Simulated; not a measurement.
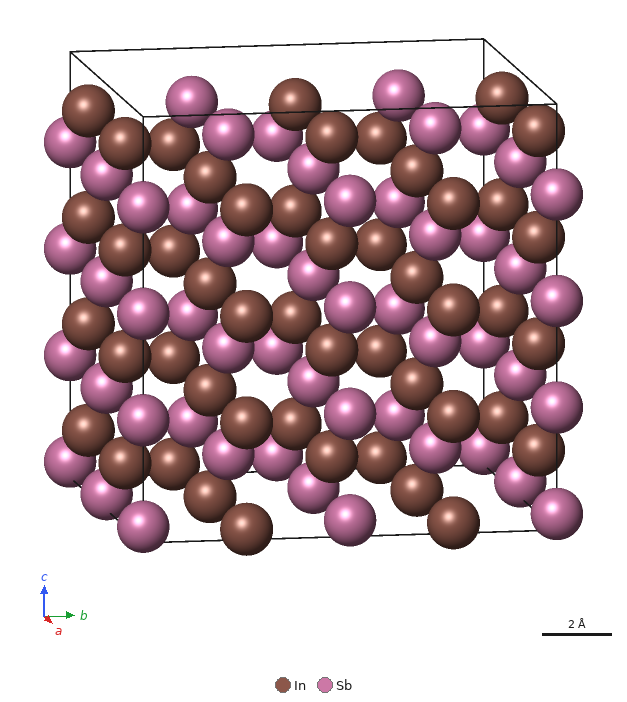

Figure 1. The input geometry (spheres-only view of the cell of the calculation, seen at an oblique angle). An atom can appear more than once, as a periodic image.

# InSb: single-point calculation

InSb (Imm2, 64 atoms in the cell), computed with DFT PBE, scalar-relativistic, plane waves, PAW, no spin polarisation.

The structure derives from a Materials Project entry.

Input:
```yaml
crystal:
  lattice:
    - [11.706156, 0.0, 0.0]
    - [0.0, 12.317744, 0.0]
    - [0.0, 0.0, 12.643168]
  atoms:
    - { symbol: In, position: [0.0, 0.25, 0.024415] }
    - { symbol: In, position: [0.25, 0.0, 0.149415] }
    - { symbol: In, position: [0.5, 0.25, 0.024415] }
    - { symbol: In, position: [0.75, 0.0, 0.149415] }
    - { symbol: In, position: [0.0, 0.75, 0.024415] }
    - { symbol: In, position: [0.0, 0.25, 0.274415] }
    - { symbol: In, position: [0.25, 0.5, 0.149415] }
    - { symbol: In, position: [0.5, 0.75, 0.024415] }
    - { symbol: In, position: [0.25, 0.0, 0.399415] }
    - { symbol: In, position: [0.5, 0.25, 0.274415] }
    - { symbol: In, position: [0.75, 0.5, 0.149415] }
    - { symbol: In, position: [0.75, 0.0, 0.399415] }
    - { symbol: In, position: [0.0, 0.75, 0.274415] }
    - { symbol: In, position: [0.0, 0.25, 0.524415] }
    - { symbol: In, position: [0.25, 0.5, 0.399415] }
    - { symbol: In, position: [0.5, 0.75, 0.274415] }
    - { symbol: In, position: [0.25, 0.0, 0.649415] }
    - { symbol: In, position: [0.5, 0.25, 0.524415] }
    - { symbol: In, position: [0.75, 0.5, 0.399415] }
    - { symbol: In, position: [0.75, 0.0, 0.649415] }
    - { symbol: In, position: [0.0, 0.75, 0.524415] }
    - { symbol: In, position: [0.0, 0.25, 0.774415] }
    - { symbol: In, position: [0.25, 0.5, 0.649415] }
    - { symbol: In, position: [0.5, 0.75, 0.524415] }
    - { symbol: In, position: [0.25, 0.0, 0.899415] }
    - { symbol: In, position: [0.5, 0.25, 0.774415] }
    - { symbol: In, position: [0.75, 0.5, 0.649415] }
    - { symbol: In, position: [0.75, 0.0, 0.899415] }
    - { symbol: In, position: [0.0, 0.75, 0.774415] }
    - { symbol: In, position: [0.25, 0.5, 0.899415] }
    - { symbol: In, position: [0.5, 0.75, 0.774415] }
    - { symbol: In, position: [0.75, 0.5, 0.899415] }
    - { symbol: Sb, position: [0.0, 0.0, 0.037878] }
    - { symbol: Sb, position: [0.5, 0.0, 0.037878] }
    - { symbol: Sb, position: [0.0, 0.5, 0.037878] }
    - { symbol: Sb, position: [0.0, 0.0, 0.287878] }
    - { symbol: Sb, position: [0.25, 0.25, 0.162878] }
    - { symbol: Sb, position: [0.5, 0.5, 0.037878] }
    - { symbol: Sb, position: [0.5, 0.0, 0.287878] }
    - { symbol: Sb, position: [0.75, 0.25, 0.162878] }
    - { symbol: Sb, position: [0.0, 0.5, 0.287878] }
    - { symbol: Sb, position: [0.25, 0.75, 0.162878] }
    - { symbol: Sb, position: [0.0, 0.0, 0.537878] }
    - { symbol: Sb, position: [0.25, 0.25, 0.412878] }
    - { symbol: Sb, position: [0.5, 0.5, 0.287878] }
    - { symbol: Sb, position: [0.75, 0.75, 0.162878] }
    - { symbol: Sb, position: [0.5, 0.0, 0.537878] }
    - { symbol: Sb, position: [0.75, 0.25, 0.412878] }
    - { symbol: Sb, position: [0.0, 0.5, 0.537878] }
    - { symbol: Sb, position: [0.25, 0.75, 0.412878] }
    - { symbol: Sb, position: [0.0, 0.0, 0.787878] }
    - { symbol: Sb, position: [0.25, 0.25, 0.662878] }
    - { symbol: Sb, position: [0.5, 0.5, 0.537878] }
    - { symbol: Sb, position: [0.75, 0.75, 0.412878] }
    - { symbol: Sb, position: [0.5, 0.0, 0.787878] }
    - { symbol: Sb, position: [0.75, 0.25, 0.662878] }
    - { symbol: Sb, position: [0.0, 0.5, 0.787878] }
    - { symbol: Sb, position: [0.25, 0.75, 0.662878] }
    - { symbol: Sb, position: [0.25, 0.25, 0.912878] }
    - { symbol: Sb, position: [0.5, 0.5, 0.787878] }
    - { symbol: Sb, position: [0.75, 0.75, 0.662878] }
    - { symbol: Sb, position: [0.75, 0.25, 0.912878] }
    - { symbol: Sb, position: [0.25, 0.75, 0.912878] }
    - { symbol: Sb, position: [0.75, 0.75, 0.912878] }
basis:
  ecutwfc: 420
  fft_grid_basis: typed
kpoints:
  mp_grid: { grid: [1, 1, 1] }
hamiltonian:
  xc: pbe
  pseudopotentials: { kind: paw }
scf:
  occupations: { method: gaussian, width: 0.05 }
output:
  forces: true
  stress: false
  eigenvalues: true
  bader: false
  write_density: true
  volumetric_format: npy
```

Command:
```bash
dft run input.yaml --threads 8 --pin off --max-ram 16384MiB --backend cpu --events-out ev --progress --plain --runs-dir out
```

Log:
```
Engine: dft, aarch64-unknown-linux-gnu
Pseudopotentials: kind: paw
Pseudopotential: In, paw, valence charge 13, recommended cutoff 420 eV (normal), In.paw
Pseudopotential: Sb, paw, valence charge 15, recommended cutoff 420 eV (normal), Sb.paw
Functional definition: PBE
  parameter kappa = 0.804
  parameter beta = 0.06672455060314922
  exchange = pbe_x(kappa = kappa, mu = beta*pi^2/3)
  correlation = pbe_c(beta = beta)
Crystal: 64 atoms, lattice volume = 1823.062 Å³
Basis set: ecut = 420 eV, 35641 PW (Γ), exchange–correlation on 160×180×180 points (8 copies of the dense FFT grid, shifted against one another)
Bands: 538, of which v1, the nominal top of the filled ones, is band 448 counted from 1 (447 counted from 0)
Symmetry: 128 space group operations
Space group: Imm2 (ITA 44), of the structure as read, at distance tolerance 1.2e-4 Å
k-points: 1
Non-local potential: In, projectors of the file, l = 0: 2, l = 1: 2, l = 2: 2, l = 3: 2
Non-local potential: Sb, projectors of the file, l = 0: 2, l = 1: 2, l = 2: 2, l = 3: 2
PAW form: soft (Blöchl's): semilocal exchange-correlation on the pseudo side does not see the compensation charge
PAW one-centre angular grid: In, 590 points (default); XC on 64 Gauss nodes
PAW one-centre angular grid: Sb, 590 points (default); XC on 64 Gauss nodes
Initial density: superposition of atomic densities (neutral atoms: chi_scale 0, normalization atom), corrected by the library's trained network
Initial wavefunctions: pseudopotential atomic-orbital guess
Functional: x = pbe(κ = 0.804, μ = 0.2195149727645171), c = pbe(β = 0.06672455060314922)
SCF iter   1: F=—  HF=-386629.870851 eV  |F-HF|=—  |Δ(HF+E_count)|=         —  Δρ=4.74e-3  dr2=6.78e-1  ethr=1.77e-3  ⟨swp⟩=6.0  Hψ=2020  notcnv=0  defer=6
preconditioner: auto → Resta (q_TF=auto, 2.424 Å⁻¹)  ε∞=3.7  [insulator: Δε(μ)=0.111 eV  Ē_g=12.689 eV  σ=0.050 eV  W_gap=0.88  n_scr=444 (ndim 8)  ℏωp=20.9 eV  f_vac=0.000  D(μ)=37.46/eV (n_scr^D=226)  ε∞_Penn≈3.7]
SCF iter   2: F=—  HF=-386629.632595 eV  |F-HF|=—  |Δ(HF+E_count)|=   2.38e-1  Δρ=2.71e-3  dr2=2.09e-1  ethr=7.57e-5  ⟨swp⟩=3.0  Hψ=1073  notcnv=0  defer=52
SCF iter   3: F=—  HF=-386629.561585 eV  |F-HF|=—  |Δ(HF+E_count)|=   7.10e-2  Δρ=7.62e-4  dr2=6.96e-3  ethr=2.33e-5  ⟨swp⟩=3.0  Hψ=926  notcnv=0  defer=36
automatic band count: iteration 3 solves 520 bands in place of 538: the levels show a gap, and the empty bands left out lie too high to hold charge; the band table lists the bands solved (type scf.n_extra_bands for more)
SCF iter   4: F=—  HF=-386629.558454 eV  |F-HF|=—  |Δ(HF+E_count)|=   3.13e-3  Δρ=2.68e-4  dr2=1.01e-3  ethr=7.76e-7  ⟨swp⟩=2.0  Hψ=910  notcnv=0  defer=36
SCF iter   5: F=—  HF=-386629.558491 eV  |F-HF|=—  |Δ(HF+E_count)|=   3.68e-5  Δρ=9.08e-5  dr2=9.57e-5  ethr=1.13e-7  ⟨swp⟩=2.0  Hψ=910  notcnv=0  defer=36
SCF iter   6: F=—  HF=-386629.557873 eV  |F-HF|=—  |Δ(HF+E_count)|=   6.19e-4  Δρ=2.42e-5  dr2=6.46e-6  ethr=1.07e-8  ⟨swp⟩=2.0  Hψ=910  notcnv=0  defer=36
SCF iter   7: F=-386629.557870 eV  HF=-386629.557870 eV  |F-HF|=4.80e-8  |Δ(HF+E_count)|=   2.80e-6  Δρ=2.42e-6  dr2=6.81e-8  ethr=1.12e-11  ⟨swp⟩=9.0  Hψ=2751  notcnv=0
SCF 1 converged in 7 iterations: F = -386629.557870 eV  dr2 = 6.81e-8
  greatest PAW one-centre occupation: 0.996 electrons in one spin orbital (limit 2), on the Sb atom at site 63 (counted from 0), in its partial waves of l = 2
```

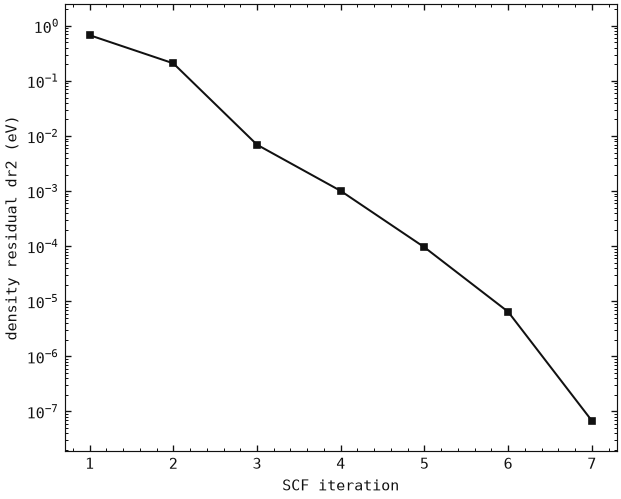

Figure 2. Convergence of the self-consistent field: density residual dr2 against the SCF iteration. The residual falls at every step.

```
SCF converged after 7 iterations
Free energy (F): -386629.557870 eV
Harris-Foulkes:  -386629.557870 eV  (|F-HF|=4.80e-8)
Internal energy: -386629.516813 eV  (E = F + TS)
E sigma→0 (E₀):  -386629.537341 eV
Entropy (-TS):   -0.041056 eV (-0.642 meV/atom)
Fermi energy:    9.509283 eV
--- Per-component energies (eV) ---
  E_band       = -6297.441250
  E_kinetic    = 14333.637223
  E_local      = -85481.206029  (includes V_loc(G=0)·N_el)
  E_nonlocal   = 23305.740384
  E_hartree    = 36607.766386
  E_xc         = -11323.324036
  E_vxc        = -6256.811213  (∫ρ·V_xc dr)
  E_paw        = -279296.970968  (= ΣΔE_a)
  E_vpaw       = -25414.258872  (= ΣTr[D̂ρ^β])
  E_aug_tail   = 0.000773  (compensation charges beyond the density's cutoff)
  E_ewald      = -84775.160545
  E_smearing   = -0.041056  (= −TS)
  E_closure    = -0.000000  (closes the sum)
  Σ components = -386629.557870   (vs F -386629.557870, Δ=0.00e0)
--- Forces (eV/Å), atoms counted from 1 ---
  atom   1  In     0.00000000     0.00000000    -0.11457322
  atom   2  In    -0.00000000     0.00000000    -0.11457322
  atom   3  In    -0.00000000     0.00000000    -0.11457322
  atom   4  In    -0.00000000     0.00000000    -0.11457322
  atom   5  In     0.00000000     0.00000000    -0.11457322
  atom   6  In    -0.00000000     0.00000000    -0.11457322
  atom   7  In     0.00000000     0.00000000    -0.11457322
  atom   8  In    -0.00000000     0.00000000    -0.11457322
  atom   9  In     0.00000000     0.00000000    -0.11457322
  atom  10  In    -0.00000000     0.00000000    -0.11457322
  atom  11  In    -0.00000000    -0.00000000    -0.11457322
  atom  12  In    -0.00000000     0.00000000    -0.11457322
  atom  13  In     0.00000000     0.00000000    -0.11457322
  atom  14  In     0.00000000     0.00000000    -0.11457322
  atom  15  In     0.00000000     0.00000000    -0.11457322
  atom  16  In    -0.00000000     0.00000000    -0.11457322
  atom  17  In     0.00000000     0.00000000    -0.11457322
  atom  18  In    -0.00000000     0.00000000    -0.11457322
  atom  19  In    -0.00000000    -0.00000000    -0.11457322
  atom  20  In    -0.00000000     0.00000000    -0.11457322
  atom  21  In     0.00000000     0.00000000    -0.11457322
  atom  22  In     0.00000000     0.00000000    -0.11457322
  atom  23  In     0.00000000     0.00000000    -0.11457322
  atom  24  In    -0.00000000     0.00000000    -0.11457322
  atom  25  In     0.00000000     0.00000000    -0.11457322
  atom  26  In    -0.00000000     0.00000000    -0.11457322
  atom  27  In    -0.00000000    -0.00000000    -0.11457322
  atom  28  In    -0.00000000     0.00000000    -0.11457322
  atom  29  In     0.00000000     0.00000000    -0.11457322
  atom  30  In     0.00000000     0.00000000    -0.11457322
  atom  31  In    -0.00000000     0.00000000    -0.11457322
  atom  32  In    -0.00000000    -0.00000000    -0.11457322
  atom  33  Sb     0.00000000     0.00000000     0.11456919
  atom  34  Sb     0.00000000     0.00000000     0.11456919
  atom  35  Sb     0.00000000     0.00000000     0.11456919
  atom  36  Sb     0.00000000     0.00000000     0.11456919
  atom  37  Sb     0.00000000     0.00000000     0.11456919
  atom  38  Sb     0.00000000    -0.00000000     0.11456919
  atom  39  Sb     0.00000000     0.00000000     0.11456919
  atom  40  Sb     0.00000000    -0.00000000     0.11456919
  atom  41  Sb     0.00000000     0.00000000     0.11456919
  atom  42  Sb     0.00000000     0.00000000     0.11456919
  atom  43  Sb     0.00000000     0.00000000     0.11456919
  atom  44  Sb     0.00000000     0.00000000     0.11456919
  atom  45  Sb     0.00000000     0.00000000     0.11456919
  atom  46  Sb     0.00000000    -0.00000000     0.11456919
  atom  47  Sb     0.00000000     0.00000000     0.11456919
  atom  48  Sb     0.00000000    -0.00000000     0.11456919
  atom  49  Sb     0.00000000     0.00000000     0.11456919
  atom  50  Sb     0.00000000     0.00000000     0.11456919
  atom  51  Sb     0.00000000     0.00000000     0.11456919
  atom  52  Sb     0.00000000     0.00000000     0.11456919
  atom  53  Sb     0.00000000     0.00000000     0.11456919
  atom  54  Sb     0.00000000    -0.00000000     0.11456919
  atom  55  Sb     0.00000000     0.00000000     0.11456919
  atom  56  Sb     0.00000000    -0.00000000     0.11456919
  atom  57  Sb     0.00000000     0.00000000     0.11456919
  atom  58  Sb     0.00000000     0.00000000     0.11456919
  atom  59  Sb     0.00000000     0.00000000     0.11456919
  atom  60  Sb     0.00000000     0.00000000     0.11456919
  atom  61  Sb     0.00000000    -0.00000000     0.11456919
  atom  62  Sb     0.00000000    -0.00000000     0.11456919
  atom  63  Sb     0.00000000     0.00000000     0.11456919
  atom  64  Sb     0.00000000    -0.00000000     0.11456919
  max |Σ_I F_I| component: 1.29e-4 eV/Å
--- Band table (eV) ---
  k-point 0: bands = ["-19.1170", "-19.1168", "-19.1168", "-19.1168", "-19.1168", "-19.1168", "-19.1168", "-19.1168", "-19.0946", "-19.0934", ... 310 levels left out ..., "-1.4639", "-0.7138", "-0.7138", "-0.6345", "-0.6345", "-0.5290", "-0.5290", "-0.4671", "-0.4671", "0.1760", "0.1760", "0.1760", "0.1760", "0.2799", "0.2799", "0.2799", "0.2799", "0.3594", "0.4378", "0.4378", "0.4378", "0.4378", "1.1361", "1.1361", "1.7780", "1.7780", "1.8915", "1.8915", "2.0213",
      "2.0213", "2.0904", "2.0904", "2.4301", "2.4301", "3.3977", "3.3977", "3.3977", "3.3977", "3.6600", "3.6600", "3.9940", "3.9940", "4.2309", "4.6102", "4.6102", "4.6102", "4.6102", "4.7848", "4.7848", "4.7848", "4.7848", "4.7856", "4.7856", "5.1029", "5.1029", "5.1444", "5.2821", "5.2821", "5.3007", "5.5095", "5.5095", "5.7461", "5.7461", "5.8564", "5.8564", "6.0743", "6.0743", "6.1406", "6.1594",
      "6.1594", "6.1943", "6.1943", "6.3584", "6.3584", "6.9176", "6.9176", "6.9783", "6.9783", "7.0005", "7.0005", "7.0005", "7.0005", "7.2368", "7.2368", "7.2368", "7.2368", "7.5151", "7.5151", "7.5386", "7.7647", "7.8678", "7.8678", "7.8926", "7.8926", "8.2168", "8.2168", "8.3026", "8.3026", "8.3682", "8.3682", "8.4172", "8.4172", "8.5622", "8.5622", "8.5682", "8.5682", "8.9767", "8.9767", "8.9810",
      "8.9810", "8.9810", "8.9810", "9.1164", "9.1164", "9.1887", "9.1887", "9.2691", "9.2691", "9.2691", "9.2691", "9.2881", "9.2881", "9.2881", "9.2881", "9.4092", "9.4092", "9.4563", "9.4563", "9.5735", "9.5735", "9.5735", "9.5735", "10.0689", "10.0689", "10.0956", "10.0956", "10.2545", "10.2545", "10.2545", "10.2545", "10.3141", "10.3141", "10.9110", "10.9110", "10.9110", "10.9110", "10.9738", "10.9738", "11.2811",
      "11.2811", "11.2959", "11.2959", "11.6022", "11.6022", "11.8375", "11.8375", "11.8375", "11.8375", "11.9437", "11.9437", "11.9437", "11.9438", "12.2384", "12.2384", "12.3609", "12.3609", "12.5504", "12.5504", "12.5903", "12.5903", "12.7519", "12.7519", "12.8216", "12.8216", "12.8216", "12.8216", "12.8333", "12.8333", "12.8833", "12.8833", "12.8833", "12.8833", "12.9316", "12.9316", "12.9320", "13.0005", "13.0005", "13.0005", "13.0005",
      "13.1190", "13.1190", "13.1190", "13.1190", "13.1630", "13.1630", "13.5368", "13.5532", "13.5532", "13.6057", "13.6057"]
```

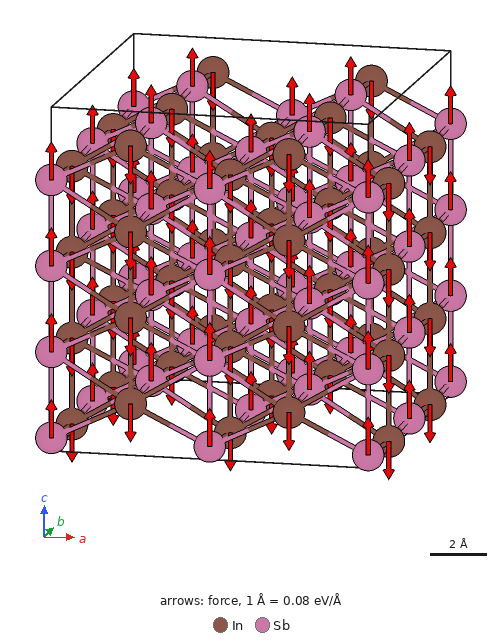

Figure 3. Forces on the atoms as red arrows (ball-and-stick view of the cell of the calculation, seen slightly off an axis). The largest act on all 32 In atoms (0.11 eV/Å); all 32 Sb atoms (0.11 eV/Å). Atoms are counted from 1 in the order of the input and aren't labelled in the picture. 

Summary:

```json
{"quantity": "outcome", "value": "converged"}
{"quantity": "space group (tolerance 0.01 Å)", "value": "Imm2 (44)"}
{"quantity": "electrons treated", "value": "896"}
{"quantity": "free energy", "value": "−386629.5579 eV"}
{"quantity": "Fermi energy", "value": "9.509 eV"}
{"quantity": "gap on the k-point mesh", "value": "0.12 eV"}
{"quantity": "largest force (length of the vector)", "value": "0.115 eV/Å"}
{"quantity": "hardware", "value": "8 threads of Arm Neoverse V2, 24 GiB of memory available, shared host"}
{"quantity": "wall time", "value": "13 s (CPU time 97 s)"}
{"quantity": "peak memory", "value": "2.7 GiB"}
```

Remarks:

So coarse a mesh can miss the band edges, so the true gap of this method can be much smaller, or zero. The k-point mesh is coarse for a cell of this size, so the results may not be converged.
